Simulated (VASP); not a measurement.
# BiTeBr and BiTeI side by side

BiTeBr and BiTeI in one structure type (P3m1), both computed with LDA in VASP. They differ in one element alone, Br and I, which stand in one column of the periodic table. Each panel has its zero at its own valence-band top.

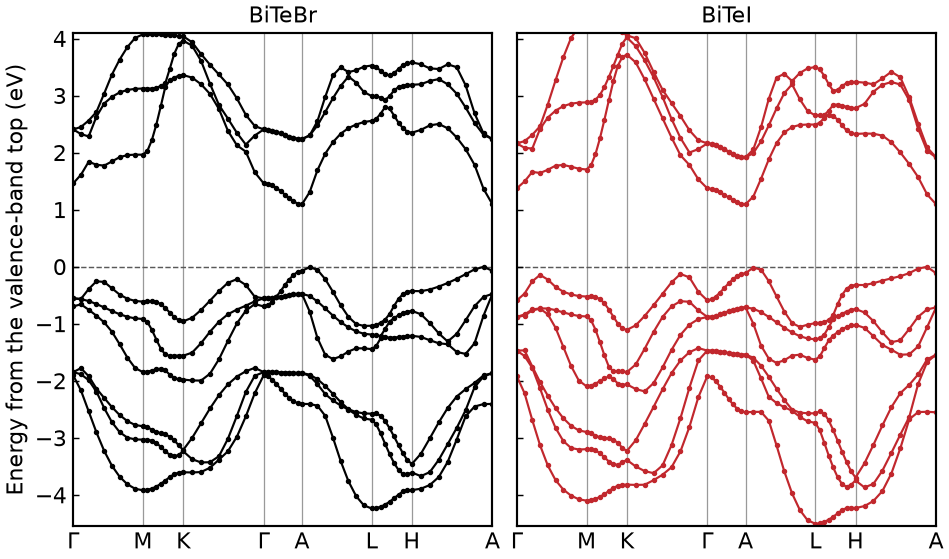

```
compound  a (Å)  gap on the path (eV)      kind                                     valence top  conduction bottom
  BiTeBr   4.31                  1.10  indirect  between A and H (about 11 % of the way from A)                  A
   BiTeI   4.34                  1.10  indirect  between A and H (about 11 % of the way from A)                  A
```

The gap doesn't follow the column: BiTeBr has 1.10 eV and BiTeI has 1.10 eV. Both gaps are indirect on this path. Spin–orbit coupling is left out, which matters most for the heaviest of them.

Measured cost of the runs behind these results (VASP, SCF and bands, LDA, 3 atoms, k-mesh 6×6×4, cutoff 350 eV), on shared hosts:

| formula | hardware | wall time |
| --- | --- | --- |
| BiTeBr | 4 MPI ranks of Intel Xeon Platinum 8375C at 2.90GHz (Ice Lake) | 41 s |
| BiTeI | 4 MPI ranks of AMD EPYC 9R45 (Zen 5) | 17 s |
